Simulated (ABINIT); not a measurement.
# Which band structure is which?

MgO and BaO in one structure type (Fm3̄m), both from an LDA calculation by ABINIT. They differ in one element alone, Mg and Ba, which stand in one column of the periodic table. Each panel has its zero at its own valence-band top.

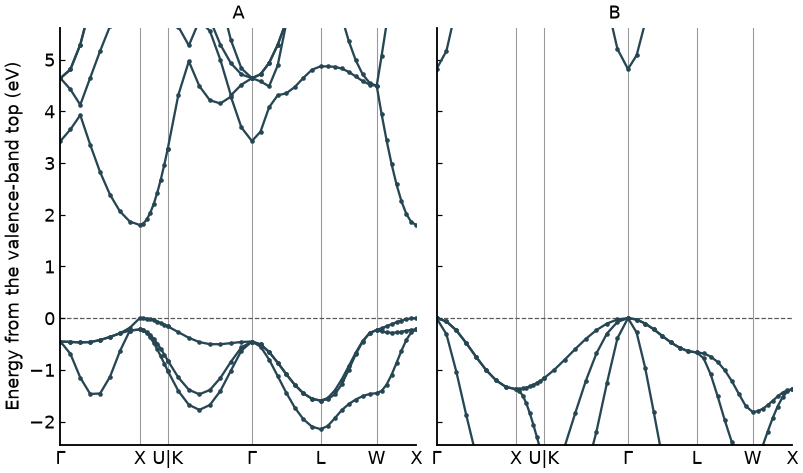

**Which panel shows which compound? The gap falls down the column in these runs.**

A is BaO and B is MgO.

| compound | a (Å) | gap on the path (eV) | kind | valence top | conduction bottom |
| --- | --- | --- | --- | --- | --- |
| MgO | 4.19 | 4.82 | direct | Γ | Γ |
| BaO | 5.50 | 1.80 | direct | X | X |

Both gaps are direct on this path. Spin–orbit coupling is left out, which matters most for the heaviest of them.

Wall times in the study that this comes from, which may hold more runs than are used here (ABINIT, LDA, 2 atoms), on shared hosts:

| run | formula | k-mesh | cutoff | hardware | wall time |
| --- | --- | --- | --- | --- | --- |
| SCF | MgO | 8×8×8 | 38 Ha | 8 MPI ranks of Arm Neoverse V2 | 2.9 s |
| bands | MgO | – | 38 Ha | 8 MPI ranks of Arm Neoverse V2 | 2.6 s |
| SCF | BaO | 6×6×6 | 36 Ha | 1 thread of Arm Neoverse V1 | 19 s |
| bands | BaO | – | 36 Ha | 1 thread of Arm Neoverse V1 | 24 s |

Each time is that of one step. Some steps read the files of earlier runs, which need not all be listed here.
